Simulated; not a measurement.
# Relaxation around Cs on the B site in BP

Cs on the B site in BP, a crystal with space group F4̄3m: charge state −1, in a supercell of 54 atoms whose total spin moment was set to 1 μB. The atoms were relaxed with r²SCAN.

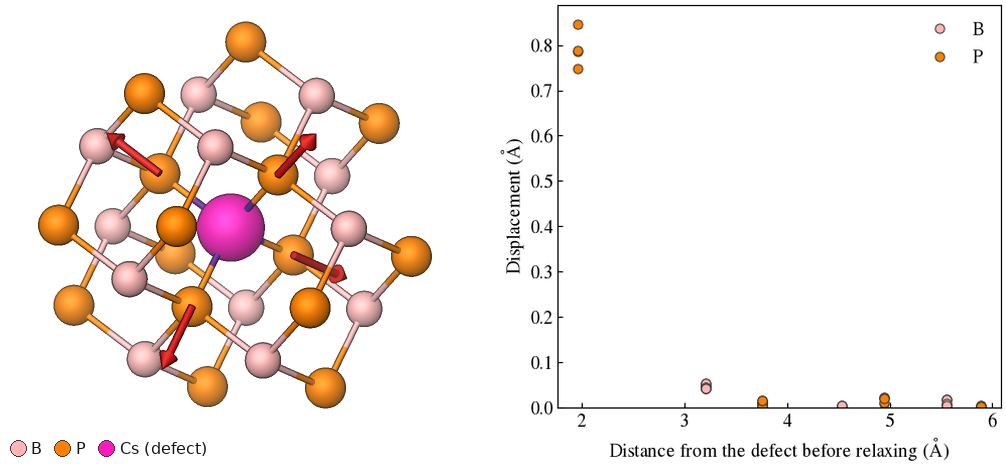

Left: the surroundings of the defect before relaxing, with arrows 2 times as long as the displacements. Right: how far each other atom moves.

The nearest neighbours of the Cs atom are four P. Their distance from it grows from 1.96 to 2.76 Å on average. The largest displacement of another atom is 0.85 Å; beyond 4.8 Å, half the shortest distance between a defect and its periodic image, no atom moves by more than 0.03 Å.

Measured cost: 12 min on 4 threads of Arm Neoverse V2, shared host (relaxation of atoms, r2SCAN, spin-polarised, CsB26P27, 54 atoms, charge -1, k-mesh 2×2×2, cutoff 500 eV).
